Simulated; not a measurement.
# Which axis? Three views of Ta₂Se

Ta₂Se, tetragonal, space group P4/nmm (No. 129), a = 3.374 Å and c = 10.323 Å. Cell and atoms were relaxed with r²SCAN.

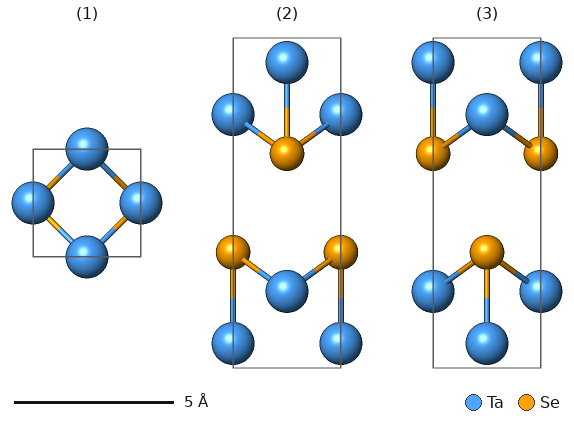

**Which panel looks down c?** Panel (1). Down c the outline of a tetragonal cell is a square, 3.37 Å on a side. The other two show rectangles of 3.37 by 10.32 Å.

Atoms that lie behind one another merge in such a view: the 12 balls drawn show at 9 places down a, 9 places down b and 4 places down c.

Cost of the run (cell relaxation, r2SCAN, Ta2Se, 6 atoms, k-mesh 14×14×6, cutoff 500 eV): 4.9 min of wall time on 4 threads of Intel Xeon Platinum 8375C at 2.90GHz (Ice Lake), shared host.
